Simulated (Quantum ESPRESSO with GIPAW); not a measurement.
# NMR shieldings of CSO by BLYP, LDA and PBEsol

CSO in the monoclinic space group Cm. GIPAW with BLYP, LDA and PBEsol, as programmed for Quantum ESPRESSO, gave the shielding tensors, after the atoms had been relaxed in the given cell. Atoms, cutoff and mesh are the same in all of them. The shieldings leave out the macroscopic shape term, which is the same for all sites.

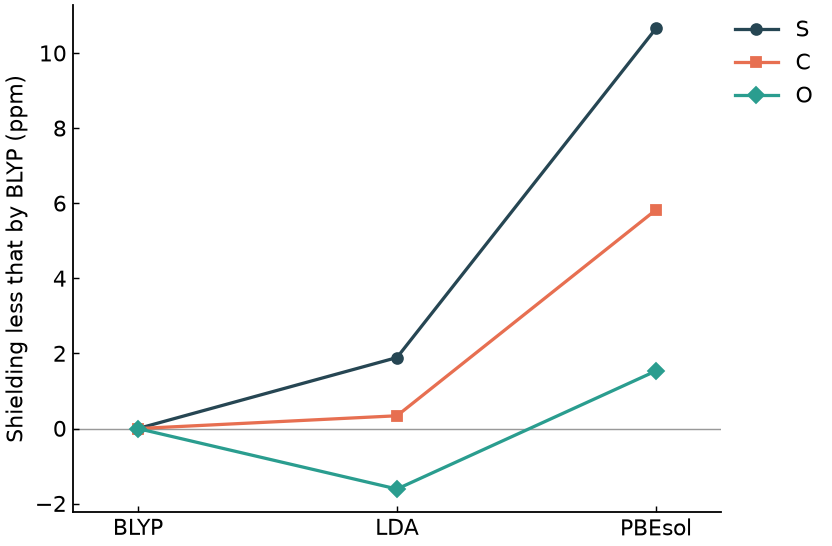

| site | neighbours | BLYP (ppm) | LDA (ppm) | PBEsol (ppm) |
| --- | --- | --- | --- | --- |
| S | one C at 1.56 Å | 714.9 | 716.8 | 725.5 |
| C | one O and one S at 1.17 to 1.56 Å | 5.0 | 5.4 | 10.9 |
| O | one C at 1.17 Å | 52.3 | 50.7 | 53.8 |

S answers most to the functional: its shielding spans 10.7 ppm, that of O only 3.1 ppm. A reference compound computed with the same functional takes up part of such changes, so shifts agree better than shieldings. The run says nothing on whether this crystal structure is the stable one.

Wall times in the study that this comes from, which may hold more runs than are used here (CSO, 3 atoms, k-mesh 4×4×4, cutoff 55 Ry), all on 4 MPI ranks of AMD EPYC 9R45 (Zen 5), shared host:

| program | run | level | wall time |
| --- | --- | --- | --- |
| Quantum ESPRESSO | SCF | PBEsol | 19 s |
| Quantum ESPRESSO's gipaw.x | NMR shieldings | PBEsol | 38 s |
| Quantum ESPRESSO | SCF | BLYP | 22 s |
| Quantum ESPRESSO's gipaw.x | NMR shieldings | BLYP | 42 s |
| Quantum ESPRESSO | SCF | LDA | 18 s |
| Quantum ESPRESSO's gipaw.x | NMR shieldings | LDA | 45 s |

Each time is that of one step. Some steps read the files of earlier runs, which need not all be listed here.

[This study's Quantum ESPRESSO runs used a patched development version (8.0dev).]
